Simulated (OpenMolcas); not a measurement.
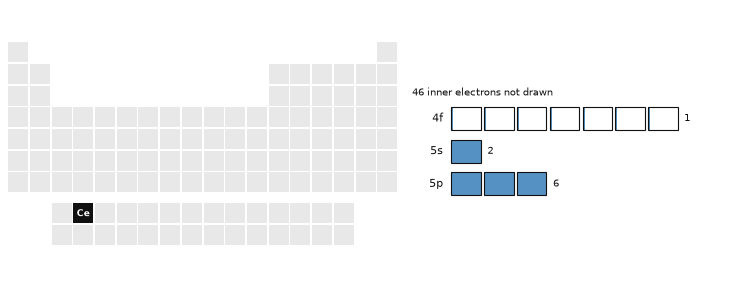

Fig. 1: Left, the place of cerium in the periodic table; right, the outer shells of the leading configuration of the lowest level: a box for each of the 2l + 1 orbitals, shaded by the share of the shell that is filled, with the electron count at the right.

# Multiconfigurational calculation for Ce³⁺

- system: Ce³⁺, among 6 point charges of −1 e at 2.45 Å, trigonal antiprism (D3d), axial distortion 1.01, whose field is part of the energies.
- method: state-averaged CASSCF, active space 1 electron in the shell 4f, basis ANO-RCC-VDZP, DKH2 scalar Hamiltonian, spin-orbit coupling by RASSI with atomic mean-field integrals (OpenMolcas)

## Input
```
&GATEWAY
Coord
1

Ce 0.0 0.0 0.0
Basis=ANO-RCC-VDZP
Group=XYZ
NoMove
AngMom=0.0 0.0 0.0
AMFI
XField
3 Angstrom 0
0.000000 2.013838 1.395334 -1.000000
1.744035 -1.006919 1.395334 -1.000000
1.744035 1.006919 -1.395334 -1.000000
&SEWARD
&RASSCF
FileOrb=start.orb
Symmetry=2
Spin=2
nActEl=1 0 0
Inactive=15 12
Ras2=0 7
CIRoot=7 7 1
SDav=7
CIMx=300
Iter=120 100
PrWF=0.3
OrbListing=Nothing
MaxOrb=0
>>> COPY $Project.JobIph JOB001
&RASSI
NrOfJobIphs=1 7
1 2 3 4 5 6 7
IphNames
JOB001
EJob
SpinOrbit
DIPRint=1.0
SOCoupling=1000.0
Subsets=2
Property=9
'ANGMOM' 1 'ANGMOM' 2 'ANGMOM' 3 'MLTPL  1' 1 'MLTPL  1' 2 'MLTPL  1' 3
'AMFI' 1 'AMFI' 2 'AMFI' 3
SOProperty=3
'ANGMOM' 1 'ANGMOM' 2 'ANGMOM' 3
```

The file start.orb holds starting orbitals from an earlier step. A driver script formed the levels outside the program, from RASSI's spin-orbit matrix and the active-space energies, averaged over the components of each term or state.

Hardware: 1 CPU thread, shared host.

Command:
```bash
OMP_NUM_THREADS=1 MOLCAS_MEM=2252 MOLCAS_PROJECT=a pymolcas a.inp > a.log  # once for each step of the input, in one work folder
```

## Output (extracts)
```
--- SEWARD ---
Basis set label: CE.ANO-RCC...7S6P4D2F1G.

      Electronic valence basis set:
      ------------------
      Associated Effective Charge  58.000000 au
      Associated Actual Charge     58.000000 au
      Nuclear Model: Point charge

      Shell  nPrim  nBasis  Cartesian Spherical Contaminant
         s      25       7        X
         p      22       6        X
         d      15       4                 X
         f      11       2                 X
         g       4       1                 X
                  Relativistic Douglas-Kroll-Hess integrals:
                    - DKH order of Hamiltonian: 2
                    - DKH order of Properties : 0
                  Atomic mean-field integrals
--- RASSCF ---
Wave function specifications:
      -----------------------------

      Number of closed shell electrons          54
      Number of electrons in active shells       1
      Max number of holes in RAS1 space          0
      Max nr of electrons in RAS3 space          0
      Number of inactive orbitals               27
      Number of active orbitals                  7
      Number of secondary orbitals              34
      Spin quantum number                      0.5
      State symmetry                             2
Orbital specifications:
      -----------------------

      Symmetry species                           1   2
                                                ag  au
      Frozen orbitals                            0   0
      Inactive orbitals                         15  12
      Active orbitals                            0   7
      RAS1 orbitals                              0   0
      RAS2 orbitals                              0   7
      RAS3 orbitals                              0   0
      Secondary orbitals                        21  13
      Deleted orbitals                           0   0
      Number of basis functions                 36  32
      Number of CSFs                             7
      Number of root(s) required                 7
      Iter CI   SX   CI       RASSCF       Energy    max ROT     max BLB   max BLB  Level Ln srch  Step   QN
          iter iter root      energy       change     param      element    value   shift minimum  type update
 Nr of preliminary CI iterations:   1
      Total energies have been shifted. Add                -8000.00 au
        1   1    7    0  -855.91612641    0.00E+00  -6.51E-02   10  23 2 -9.45E-02*  0.47   0.00    SX    NO
        2   1    6    0  -855.93645316   -2.03E-02* -5.86E-03   12  25 1  2.61E-02*  0.57   0.00    SX    NO
        3   1    6    0  -855.93758664   -1.13E-03*  2.55E-03   10  20 2  9.57E-03*  0.56   0.00    SX    NO
        4   1    5    0  -855.93771190   -1.25E-04*  9.66E-04   10  20 2  3.58E-03*  0.56   0.00    SX    NO
        5   1    5    0  -855.93773187   -2.00E-05*  6.99E-04   10  20 2  1.49E-03*  0.56   1.73    LS   YES
        6   1    5    0  -855.93773617   -4.29E-06* -1.24E-04   11  24 1 -4.85E-04*  0.56   1.00    QN   YES
        7   1    4    0  -855.93773663   -4.65E-07*  1.15E-04   11  18 2 -2.23E-04*  0.56   1.42    QN   YES
        8   1    4    0  -855.93773676   -1.29E-07* -2.98E-05   12  25 1  6.22E-05   0.56   1.20    QN   YES
        9   1    3    0  -855.93773677   -1.02E-08*  5.09E-06   12  25 1  1.93E-05   0.56   1.23    QN   YES
       10   1    3    0  -855.93773677   -9.04E-10   1.13E-06   12  25 2 -4.18E-06   0.56   1.13    QN   YES
      Convergence after 10 iterations
       11   1    3    0  -855.93773677   -1.82E-12   1.13E-06   11  31 2 -8.19E-07   0.56   1.13    QN   YES
      Natural orbitals and occupation numbers for root  1
      sym 2:   1.000000  -0.000000   0.000000   0.000000   0.000000  -0.000000  -0.000000
      Natural orbitals and occupation numbers for root  2
      sym 2:   0.000000  -0.000000   1.000000  -0.000000  -0.000000   0.000000  -0.000000
      Natural orbitals and occupation numbers for root  3
      sym 2:   0.000000  -0.000000   0.000000  -0.000000   1.000000  -0.000000   0.000000
::    RASSCF root number  1 Total energy:  -8855.93991484
::    RASSCF root number  2 Total energy:  -8855.93839045
::    RASSCF root number  3 Total energy:  -8855.93839045
::    RASSCF root number  4 Total energy:  -8855.93807304
::    RASSCF root number  5 Total energy:  -8855.93650604
::    RASSCF root number  6 Total energy:  -8855.93650604
::    RASSCF root number  7 Total energy:  -8855.93637656
--- RASSI ---
SPIN-FREE ENERGIES:
  (Shifted by EMIN (a.u.) =      -8855.9399148388)

 SF State       Relative EMIN(au)   Rel lowest level(eV)    D:o, cm**(-1)      L_eff

     1             0.0000000000        0.0000000000              0.0000         3.0
     2             0.0015243908        0.0414807867            334.5651         3.0
     3             0.0015243915        0.0414808048            334.5653         3.0
     4             0.0018418009        0.0501179564            404.2286         3.0
     5             0.0034088000        0.0927581723            748.1451         3.0
     6             0.0034088008        0.0927581957            748.1453         3.0
     7             0.0035382783        0.0962814585            776.5623         3.0
     Dipole printing threshold changed to   1.00000000E+00
Eigenvalues of complex Hamiltonian:
   -----------------------------------
  (Shifted by EMIN (a.u.) =      -8855.9399148388)

 SO State       Relative EMIN(au)   Rel lowest level(eV)    D:o, cm**(-1)     J-value

     1            -0.0054268925        0.0000000000              0.0000         2.1
     2            -0.0054268925        0.0000000000              0.0000         2.1
     3            -0.0036513902        0.0483138773            389.6777         2.1
     4            -0.0036513902        0.0483138773            389.6777         2.1
     5            -0.0035344378        0.0514963144            415.3458         1.7
     6            -0.0035344378        0.0514963144            415.3458         1.7
     7             0.0054634562        0.2963414846           2390.1553         2.9
     8             0.0054634562        0.2963414846           2390.1553         2.9
     9             0.0069975807        0.3380871389           2726.8567         3.2
    10             0.0069975807        0.3380871389           2726.8567         3.2
    11             0.0071965360        0.3435009881           2770.5223         2.2
    12             0.0071965360        0.3435009881           2770.5223         2.2
    13             0.0082016099        0.3708504430           2991.1105         2.7
    14             0.0082016099        0.3708504430           2991.1105         2.7
Weights of the five most important spin-orbit-free states for each spin-orbit state.

 SO State  Total energy (au)           Spin-free states, spin, and weights
 -------------------------------------------------------------------------------------------------------
    1        -0.005427       1 0.5  0.5011    2 0.5  0.1839    3 0.5  0.1839    4 0.5  0.1304    7 0.5  0.0003
    2        -0.005427       1 0.5  0.5011    2 0.5  0.1839    3 0.5  0.1839    4 0.5  0.1304    7 0.5  0.0003
    3        -0.003651       5 0.5  0.2842    6 0.5  0.2842    3 0.5  0.2158    2 0.5  0.2158    4 0.5  0.0000
    4        -0.003651       5 0.5  0.2842    6 0.5  0.2842    3 0.5  0.2158    2 0.5  0.2158    4 0.5  0.0000
    5        -0.003534       7 0.5  0.3735    4 0.5  0.3248    6 0.5  0.0917    5 0.5  0.0917    2 0.5  0.0588
    6        -0.003534       7 0.5  0.3735    4 0.5  0.3248    6 0.5  0.0917    5 0.5  0.0917    2 0.5  0.0588
    7         0.005463       1 0.5  0.4972    2 0.5  0.1862    3 0.5  0.1862    4 0.5  0.1292    7 0.5  0.0008
    8         0.005463       1 0.5  0.4972    2 0.5  0.1862    3 0.5  0.1862    4 0.5  0.1292    7 0.5  0.0008
    9         0.006998       2 0.5  0.2842    3 0.5  0.2842    5 0.5  0.2158    6 0.5  0.2158    7 0.5  0.0000
   10         0.006998       2 0.5  0.2842    3 0.5  0.2842    5 0.5  0.2158    6 0.5  0.2158    7 0.5  0.0000
   11         0.007197       4 0.5  0.4149    7 0.5  0.2724    6 0.5  0.0849    5 0.5  0.0849    3 0.5  0.0710
   12         0.007197       4 0.5  0.4149    7 0.5  0.2724    6 0.5  0.0849    5 0.5  0.0849    3 0.5  0.0710
```

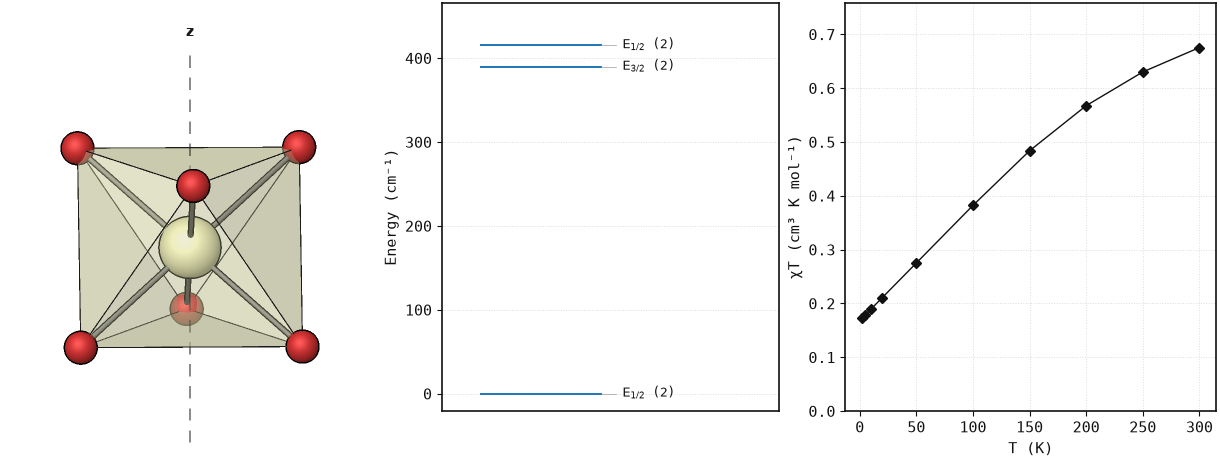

Fig. 2: Ce³⁺ (4f) among 6 point charges of −1 e at 2.45 Å, arranged as: trigonal antiprism (D3d), axial distortion 1.01, with its levels and susceptibility. Labels give the representation in O, Td, D4 or D3 as the site allows (double group for half-integer spin) where it could be assigned and, in brackets, the degeneracy; spin-free states, where drawn, share the zero of the spin-orbit levels. Powder susceptibility by Van Vleck's formula. The ground level is E₁/₂, a Kramers doublet, 100 % from states of spin multiplicity 2, effective J = 2.51, with |mJ| = 1/2 the largest share (64 %). Its principal g values are 0.89, 1.52 and 1.52, easy-plane. The next level lies at 390 cm⁻¹ (E₃/₂). The lowest J multiplet spreads over 415 cm⁻¹. χT is 0.172 cm³ K mol⁻¹ at 2 K and 0.675 at 300 K, an effective moment of 2.32 μB.

## Results in brief

```
                                 quantity                value
                                  outcome            converged
      energy of the lowest spin-free term  −8855.93991 hartree
    energy of the lowest spin-orbit level  −8855.94534 hartree
largest spread among components of a term             0.0 cm⁻¹
                                wall time                2.2 s
```

## Remarks

To bear in mind: point charges have no covalency.
